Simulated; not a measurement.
**Rb2H2SO (model structure): second-harmonic generation and kin**

Aim: the second-order susceptibility of Rb2H2SO (model structure), which has no centre of inversion. The cell was made here by substitution or stacking, whether or not such a phase is known. It was built so: 1 of the 2 S atoms of the cell replaced by O in the P2_1/m structure of RbHS.

Method: DFT, PBE, plane-wave PAW, default files, scalar-relativistic, independent-particle optical response without local fields.

## Step 1: Set-up

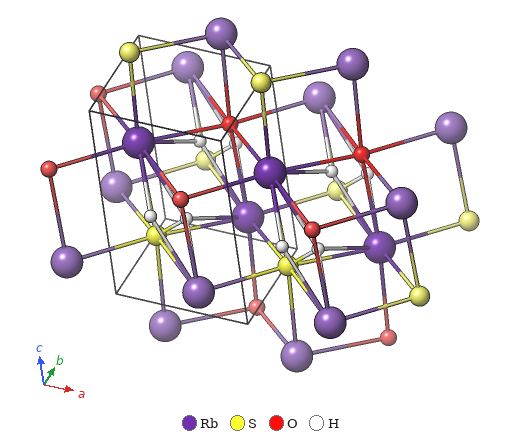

The cell as given, from a free direction (rubidium purple, sulfur yellow, oxygen red, hydrogen white). 2×1×1 cells are drawn. Some periodic images of atoms are drawn too.

Coordinates:

```cif
data_structure
_symmetry_space_group_name_H-M 'P 1'
_symmetry_Int_Tables_number 1
_cell_length_a 4.3586
_cell_length_b 4.8916
_cell_length_c 6.5597
_cell_angle_alpha 90.000
_cell_angle_beta 101.589
_cell_angle_gamma 90.000
_cell_volume 137.00
loop_
_atom_site_label
_atom_site_type_symbol
_atom_site_fract_x
_atom_site_fract_y
_atom_site_fract_z
_atom_site_occupancy
Rb1 Rb 0.76907 0.75000 0.23842 1
Rb2 Rb 0.23093 0.25000 0.76158 1
S3 S 0.26511 0.25000 0.25989 1
O4 O 0.73489 0.75000 0.74011 1
H5 H 0.47894 0.75000 0.60554 1
H6 H 0.52106 0.25000 0.39447 1
```

## Step 2: Relaxation

The structure was built or cut out here, so it is relaxed before any spectrum is computed.

This step: DFT, PBE, plane-wave PAW, default files, scalar-relativistic, relaxation.

input.yaml reads:

```yaml
crystal:
  lattice:
    - [4.35860149, 0.0, 0.0]
    - [0.0, 4.89158131, 0.0]
    - [-1.31776073, 0.0, 6.42598498]
  atoms:
    - { symbol: Rb, position: [0.76906979, 0.75, 0.23841733] }
    - { symbol: Rb, position: [0.23093021, 0.25, 0.76158267] }
    - { symbol: S, position: [0.26510864, 0.25, 0.25988824] }
    - { symbol: O, position: [0.73489136, 0.75, 0.74011176] }
    - { symbol: H, position: [0.47894254, 0.75, 0.605535] }
    - { symbol: H, position: [0.52105746, 0.25, 0.394465] }
kpoints:
  mp_grid: { grid: [5, 5, 4] }
scf:
  occupations: { method: fermi_dirac, width: 0.05 }
hamiltonian:
  xc: pbe
  pseudopotentials: { kind: paw }
output:
  forces: true
  stress: true
relax:
  f_tol: 0.02
  max_steps: 50
  cell: {}
```

On the command line:

```sh
$ dft run input.yaml --threads 2 --pin off --max-ram 5120MiB --backend cpu --events-out ev --progress --plain --runs-dir out
```

Numbers of over 12 decimals in the logs are rounded to 6 here.

The log of the run:

```text
Engine: dft, x86_64-unknown-linux-gnu
Pseudopotentials: kind: paw
Pseudopotential: Rb, paw, valence charge 9, recommended cutoff 420 eV (normal), Rb.paw
Pseudopotential: S, paw, valence charge 6, recommended cutoff 420 eV (normal), S.paw
Pseudopotential: O, paw, valence charge 6, recommended cutoff 420 eV (normal), O.paw
[...]
cell:  # Å, volume = 144.2216 Å³
    - [4.375840, 0, 0.054250]
    - [0, 4.659048, 0]
    - [-1.242991, 0, 7.058697]
  atoms:
    - { symbol: Rb, position: [0.740534, 0.750000, 0.150105] }
    - { symbol: Rb, position: [0.150317, 0.250000, 0.752411] }
    - { symbol: S, position: [0.264756, 0.250000, 0.282568] }
    - { symbol: O, position: [0.692422, 0.750000, 0.777411] }
    - { symbol: H, position: [0.606234, 0.750000, 0.643784] }
    - { symbol: H, position: [0.545736, 0.250000, 0.393721] }
[key lines of the parts left out:]
SCF converged after 6 iterations
Free energy (F): -8039.510025 eV
Fermi energy:    3.327495 eV
P = ⅓ Tr σ = 0.0044 GPa (0.044 kbar)
```

Wall time 84 s (2 threads of Intel Xeon Platinum 8488C (Sapphire Rapids), shared host); peak memory 0.46 GiB; 2.7 min of CPU time.

Relaxation path (22 of 29):

```
step  energy less that of the first step (eV)  largest force component (eV/Å)  pressure (GPa)  volume (Å³)
   1                                   0.0000                          3.9713           -0.98       137.00
   2                                  -1.1056                          2.3232           -0.74       139.21
   4                                  -1.2690                          1.5633           -0.45       138.11
   5                                  -1.3561                          0.5588            0.27       137.70
   6                                  -1.4003                          0.3921            0.18       139.35
   8                                  -1.4226                          0.5047            0.34       140.72
   9                                  -1.4314                          0.2708            0.05       143.18
  10                                  -1.4356                          0.0638            0.03       143.43
  12                                  -1.4344                          0.2069           -0.14       144.31
  13                                  -1.4359                          0.0220            0.02       143.54
  14                                  -1.4361                          0.0614            0.03       143.44
  16                                  -1.4364                          0.0082           -0.02       143.41
  17                                  -1.4367                          0.0967           -0.03       143.05
  18                                  -1.4368                          0.0366           -0.02       143.04
  20                                  -1.4370                          0.0305           -0.01       142.85
  21                                  -1.4370                          0.0039            0.00       142.87
 22*                                  -1.4471                          0.0114            0.10       142.87
  24                                  -1.4483                          0.0628           -0.03       143.96
  25                                  -1.4491                          0.0030            0.01       143.94
  26                                  -1.4491                          0.0494            0.00       144.13
  28                                  -1.4491                          0.0063            0.00       144.22
 29*                                  -1.4504                          0.0047            0.00       144.22
```

Relaxation steps marked * repeat the geometry before them on a plane-wave basis chosen anew for their cell, so energy and pressure can jump there. Other such steps can lie between the rows shown. Relaxation steps 3, 7, 12, 15 were tried and not accepted.

The run keeps the 2 symmetry operations that it works with, so distortions that break them were not tested.

```
     cell as run  before  after  change
           a (Å)   4.359  4.376  +0.4 %
           b (Å)   4.892  4.659  -4.8 %
           c (Å)   6.560  7.167  +9.3 %
           β (°)  101.59  99.28  -2.3 %
volume (Å³/atom)   22.83  24.04  +5.3 %
```

The atoms that moved most (Å, as changes of fractional coordinates times the final cell):

```
atom      dx     dy      dz  length
 Rb1  -0.015  0.000  -0.625   0.625
  H5   0.509  0.000   0.277   0.580
  O4  -0.232  0.000   0.261   0.349
 Rb2  -0.341  0.000  -0.069   0.348
  S3  -0.030  0.000   0.160   0.163
  H6   0.109  0.000  -0.004   0.109
```

The relaxed structure:

```xyz
6
Lattice="4.3758 0.0000 0.0543 0.0000 4.6590 0.0000 -1.2430 0.0000 7.0587" Properties=species:S:1:pos:R:3 pbc="T T T"
Rb    3.0539    3.4943    1.0997
Rb   -0.2775    1.1648    5.3192
S     0.8073    1.1648    2.0089
O     2.0636    3.4943    5.5251
H     1.8526    3.4943    4.5772
H     1.8987    1.1648    2.8088
```

The relaxation ends with a largest force component of 0.0047 eV/Å and a pressure of 0.00 GPa.

## Step 3: Ground state and bands

First the ground state: is it a metal or has it a gap?

This step: DFT, PBE, plane-wave PAW, default files, scalar-relativistic, ground state.

input.yaml reads:

```yaml
crystal:
  lattice:
    - [4.3758404219, 0.0, 0.0542500278]
    - [0.0, 4.6590477411, 0.0]
    - [-1.2429906284, 0.0, 7.0586970105]
  atoms:
    - { symbol: Rb, position: [0.7405335979, 0.75, 0.1501050709] }
    - { symbol: Rb, position: [0.1503171524, 0.25, 0.7524112427] }
    - { symbol: S, position: [0.2647563218, 0.25, 0.2825680424] }
    - { symbol: O, position: [0.6924222762, 0.75, 0.7774106126] }
    - { symbol: H, position: [0.6062341948, 0.75, 0.643783667] }
    - { symbol: H, position: [0.5457364568, 0.25, 0.3937213644] }
kpoints:
  mp_grid: { grid: [5, 5, 3] }
  band_path:
    path:
      - [[0.0, 0.0, 0.0], [0.0, 0.0, 0.5], [-0.46281359, 0.0, 0.62219126], [-0.5, 0.0, 0.5], [-0.5, 0.5, 0.5], [-0.53718641, 0.5, 0.37780874], [-0.5, 0.5, 0.0], [-0.5, 0.0, 0.0], [-0.53718641, 0.0, 0.37780874]]
      - [[-0.46281359, 0.5, 0.62219126], [0.0, 0.5, 0.5], [0.0, 0.5, 0.0]]
      - [[0.0, 0.0, 0.5], [0.0, 0.5, 0.5]]
    npoints: 6
scf:
  occupations: { method: fermi_dirac, width: 0.05 }
  n_extra_bands: 10
hamiltonian:
  xc: pbe
  pseudopotentials: { kind: paw }
output:
  forces: true
  stress: true
  populations: true
  write_bands: true
```

The log of the run:

```text
[...]
Crystal: 6 atoms, lattice volume = 144.222 Å³
Basis set: ecut = 420 eV, 2819 PW (Γ), exchange–correlation on 60×64×96 points (8 copies of the dense FFT grid, shifted against one another)
Bands: 26, of which v1, the nominal top of the filled ones, is band 16 counted from 1 (15 counted from 0)
[...]
k-points: 24 of 75 (time reversal used)
[...]
SCF 1 converged in 7 iterations: F = -8039.509880 eV  dr2 = 1.10e-8
[...]
SCF converged after 7 iterations
Free energy (F): -8039.509880 eV
[...]
Fermi energy:    3.320302 eV
[...]
```

The job ended after 6.6 s (2 threads; peak memory 0.49 GiB; 13 s of CPU time).

Read-outs, printed or worked out from the files:

```
free energy                  : -8039.5099 eV
Fermi energy                 : 3.320 eV
gap by band count            : 2.908 eV
electrons                    : 32
symmetry operations          : 2
pressure                     : 0.004606 GPa
gap on the k-mesh            : 2.908 eV
volume                       : 144.2 Å³
gap on the path              : 2.908 eV
least direct gap on the path : 2.908 eV
```

There is a gap, 2.91 eV on the path. The cell is left with a pressure of 0.0 GPa after its relaxation.

## Step 4: Spectrum

The spectrum is a sum over vertical transitions between filled and empty bands at the fixed density, so many empty bands are needed.

This step: DFT, PBE, plane-wave PAW, default files, scalar-relativistic, independent-particle optical response without local fields.

input.yaml, the sections that differ from step 3:

```yaml
kpoints:
  mp_grid: { grid: [5, 5, 3] }
scf:
  occupations: { method: fixed }
output:
  optics:
    e_range: [0, 20]
    de: 0.05
    sigma: 0.1
    nscf_kmesh: { grid: [6, 6, 4] }
    bands: auto
# crystal, hamiltonian: as in step 3
```

The log of the run:

```text
[...]
Crystal: 6 atoms, lattice volume = 144.222 Å³
Basis set: ecut = 420 eV, 2819 PW (Γ)
Bands: 22, of which v1, the nominal top of the filled ones, is band 16 counted from 1 (15 counted from 0)
Symmetry: 2 space group operations
[...]
k-points: 24 of 75 (time reversal used)
[...]
SCF iter   1: F=—  HF=-8039.509546 eV  |F-HF|=—  |Δ(HF+E_count)|=         —  Δρ=1.13e-3  dr2=1.77e-3  ethr=1.77e-3  ⟨swp⟩=5.0  Hψ=2406  notcnv=0  defer=95
[...]
SCF iter  10: F=-8039.509973 eV  HF=-8039.509973 eV  |F-HF|=1.82e-12  |Δ(HF+E_count)|=  3.46e-11  Δρ=2.63e-8  dr2=1.68e-12  ethr=1.00e-12  ⟨swp⟩=11.1  Hψ=2925  notcnv=0
SCF 1 converged in 10 iterations: F = -8039.509973 eV  dr2 = 1.68e-12
[...]
NSCF: frozen V_eff on 56 k-points
[...]
output.optics: what the bands over the 81 summed would add to eps1, eps2 and the energy-loss function is held between a lower and an upper bound (8 Lanczos steps). eps1, eps2 and their loss function (loss_summed_bands) are given on every row as the summed bands alone make them. Along an axis, on a row where the two bounds hold the loss function to about 1 % of the greater of itself and 0.5 % of |1/eps|, its cell (loss_completed) is given, with the completed eps1 and eps2 that it is formed of (a cell that is left empty reads nan in the table and null in the record). The two bounds hold it so along every axis on all 401 rows up to 20.000 eV. [rest of the remark cut]
SCF converged after 10 iterations
Free energy (F): -8039.509973 eV
[...]
Internal energy: -8039.509973 eV  (E = F + TS)
E sigma→0 (E₀):  -8039.509973 eV
Fermi energy:    1.803806 eV
[...]
--- Band table (eV; the first three rows and the last of 24) ---
  k-point 0: bands = [... 12 lower, 1.4329, 1.6735, 1.7436, 1.8038, 4.7120, 6.2793, 7.8015, 8.3136, ... 2 higher]
  k-point 1: bands = [... 12 lower, 1.2842, 1.6171, 1.7923, 1.7939, 5.3352, 6.3196, 7.0132, 7.8660, ... 2 higher]
  k-point 2: bands = [... 12 lower, 1.3294, 1.4633, 1.5648, 1.7530, 5.2148, 6.6600, 7.5443, 7.8302, ... 2 higher]
  k-point 23: bands = [... 12 lower, 1.1400, 1.3220, 1.5721, 1.6489, 6.6966, 7.3272, 7.7894, 8.3085, ... 2 higher]
```

Wall time 1.8 min (2 threads); peak memory 1.6 GiB; 3.6 min of CPU time.

Numbers from this step:

| Quantity | Value |
| --- | --- |
| electronic dielectric constant ε∞, mean over x, y and z (by symmetry where fewer were run) | 2.775 |
| absorption onset, first axis (α over 10⁴ cm⁻¹, or the direct gap if that lies higher) | 3.069 eV |
| main peak of Im epsilon, first axis | 8.537 eV |
| photocurrent from vertical transitions in a film 500 nm thick on a perfect mirror (two passes), AM1.5G, no front reflection, all carriers collected | 1.945 mA/cm² |
| least direct gap on the mesh | 2.908 eV |
| bands summed | 81 |
| spectra valid up to | 30.20 eV |
| program's estimate of the k-sum error in Im epsilon | 0.12 % |
| electrons in the f-sum | 26.18 |

The Im ε has structure finer than the step of the table below, so its rows give means over 1 eV, whole bins alone (the curve runs from 0 to 20 eV). Peaks (eV: height): E ∥ x 5.2: 2.87, 8.6: 4.48, 15.4: 2.19, 18.1: 1.94; E ∥ y 5.4: 2.33, 6.3: 2.90, 9.7: 2.12, 15.4: 1.83, 18.8: 2.27, 19.8: 2.04; E ∥ z 6.3: 2.96, 8.5: 3.52, 15.3: 2.17, 16.7: 1.85, 17.9: 1.88.

Im ε against photon energy; means over each step:

```
photon energy (eV)  E ∥ x  E ∥ y   E ∥ z
                 2      0      0       0
                 3  0.122  0.245  0.0465
                 4  0.597  0.702   0.406
                 5   1.97   1.59   0.917
                 6   1.29   2.32    2.42
                 7   1.59   1.39    1.86
                 8   3.01   1.71    2.56
                 9   3.00   1.92    2.59
                10   1.49   1.53    1.21
                11   1.11   1.12    1.02
                12  0.846   1.10   0.853
                13  0.737   1.00    1.10
                14  0.826   1.10    1.30
                15   1.28   1.13    1.72
                16   1.11   1.13    1.37
                17   1.57   1.49    1.54
                18   1.76   1.75    1.69
                19   1.64   1.97    1.67
```

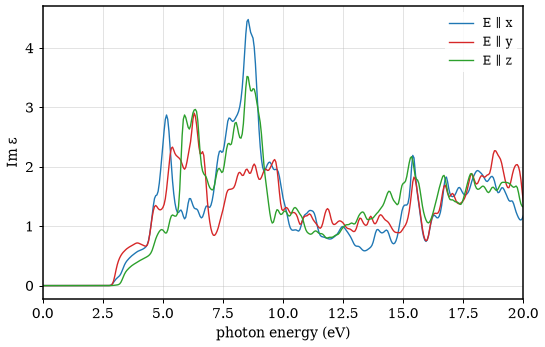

Im ε against photon energy.

## Step 5: Second-order susceptibility

Perturbation theory gives the static χ(2) as a third derivative of the energy, with local fields and without empty bands; it vanishes with a centre of inversion.

This step: DFT, PBE, plane-wave PAW, default files, scalar-relativistic, static second-order response by perturbation theory.

Changes to input.yaml since step 4:

```diff
@@ -19,8 +19,3 @@
   pseudopotentials: { kind: paw }
-output:
-  optics:
-    e_range: [0, 20]
-    de: 0.05
-    sigma: 0.1
-    nscf_kmesh: { grid: [6, 6, 4] }
-    bands: auto
+dielectric:
+  raman: true
```

The log of the run:

```text
[...]
Crystal: 6 atoms, lattice volume = 144.222 Å³
Basis set: ecut = 420 eV, 2819 PW (Γ), exchange–correlation on 60×64×96 points (8 copies of the dense FFT grid, shifted against one another)
Bands: 22, of which v1, the nominal top of the filled ones, is band 16 counted from 1 (15 counted from 0)
[...]
k-points: 38 of 75 (irreducible under 1 space group operation, time reversal used)
[...]
SCF 1 converged in 9 iterations: F = -8039.509880 eV  dr2 = 3.10e-11
[...]
DFPT response loops at Γ: preconditioner auto → Resta (q_TF=auto, 2.123 Å⁻¹)  ε∞=4.5 (no band partly filled); β = 1.00, the filter's whole step (`scf.mixing.beta` (0.50) is not read by the response loops at its default; to damp them type it under 1.00, their step now; it binds the ground state too); Broyden in place of MSR1
[...]
Bands: 17, of which v1, the nominal top of the filled ones, is band 16 counted from 1 (15 counted from 0)
k-points: 36 of 144 (time reversal used)
[...]
SCF 1 converged in 6 iterations: F = -8039.506439 eV  dr2 = 2.91e-11
[...]
SCF converged after 9 iterations
Free energy (F): -8039.509880 eV
[...]
Fermi energy:    1.803903 eV
[...]
ε∞ (high-frequency dielectric tensor):
[...]
solved inside a basis spanned on kpoints, on 6×6×4 k-points: ε∞ is read to err by 7.3e-3, Z* by 1.1e-2 e (field_mesh: kpoints solves on kpoints); Z* is corrected for what the basis lacks
[...]
```

The job ended after 2.4 min (2 threads; peak memory 1.1 GiB).

Numbers from this step:

```
largest chi(2) component at low energy : 3.934 pm/V
```

Static second-order susceptibility. Chi2, by row:

```
component  χ(2) (pm/V)  d (pm/V)
      xxx         3.93      1.97
      xxz         0.84      0.42
      xyy        -2.36     -1.18
      xzz         0.56      0.28
      yyz         1.21       0.6
      zzz        -2.84     -1.42
```

## Step 6: What came out

- gap on the path: 2.91 eV
- least direct gap on the path: 2.91 eV
- electronic dielectric constant ε∞, mean over x, y and z (by symmetry where fewer were run) (independent particles): 2.77
- absorption onset, first axis (α over 10⁴ cm⁻¹, or the direct gap if that lies higher): 3.07 eV
- main peak of Im epsilon, first axis: 8.54 eV
- photocurrent from vertical transitions in a film 500 nm thick on a perfect mirror (two passes), AM1.5G, no front reflection, all carriers collected: 1.94 mA/cm²
- largest chi(2) component at low energy (second-order susceptibility): 3.93 pm/V

**Reading.** The largest component at low energy is 3.93 pm/V. In the base spectrum excitons and phonon-assisted transitions are missing, and so are local fields; PBE gaps are as a rule too small, which pulls the onset down and ε∞ up. In the base run ε includes the program's bounded estimate of what the bands above those summed add.

[Logs are printed without paths, hosts, clocks, repeated set-up lines and the standing remarks that a program may print on its own settings, such as how far it seeks lower states.]

[Hosts, paths, dates, database ids (printed as entryN), source tags and the programs' standing remarks are cut or masked in the printed files.]
